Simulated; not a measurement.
# Optical response of SnS₂

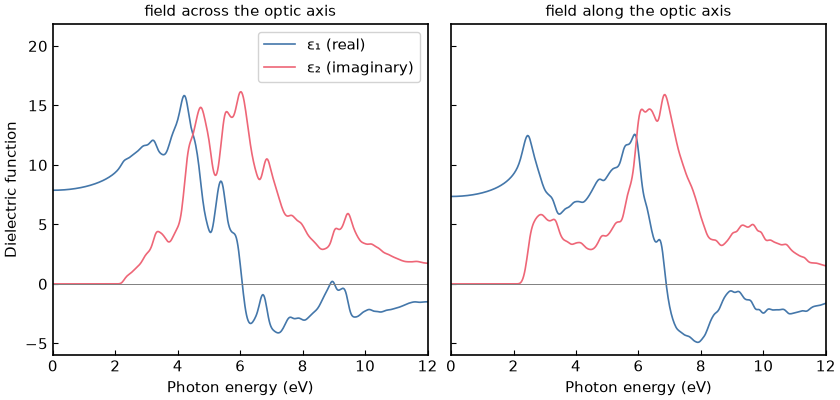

Berndtite-2T (SnS₂), trigonal, space group P3̄m1 (No. 164), a = 3.639 Å and c = 5.868 Å. The program computed the response with r²SCAN, for independent particles, on a mesh of 12 × 12 × 6 k-points with the bands interpolated in between, with Gaussian lines of 0.17 eV full width.

The curve of ε₁ starts from ε∞ = 7.87 with the field across the optic axis, which gives a refractive index of 2.81 for light well below the gap. ε₂ is largest at 6.0 eV, where it reaches 16.1, with further clear peaks at 4.7, 6.9 and 9.4 eV. ε₁ first turns negative at 6.1 eV. With the field along the optic axis, ε₁ starts from 7.35 (an index of 2.71). ε₂ is largest at 6.8 eV, where it reaches 15.9, with further clear peaks at 2.9, 6.4 and 9.7 eV. ε₁ turns negative at 6.9 eV. The smallest vertical gap is 2.28 eV.

The attraction between electron and hole is left out; it would move strength to lower energies. Local fields are left out too. The smallest gap of all, 1.75 eV, is indirect; the weak absorption that sets in there needs phonons and is missing here. r²SCAN as a rule gives too small gaps, so direct absorption probably starts at a higher energy in the real crystal. Spin–orbit coupling, sizeable for Sn, isn't included.

The run (SCF, optical response and bands, r2SCAN, SnS2, 3 atoms, k-mesh 7×7×4, cutoff 500 eV, dense mesh 12×12×6) took 78 s on 4 threads of Intel Xeon at 2.50GHz (Skylake/Cascade Lake), shared host.
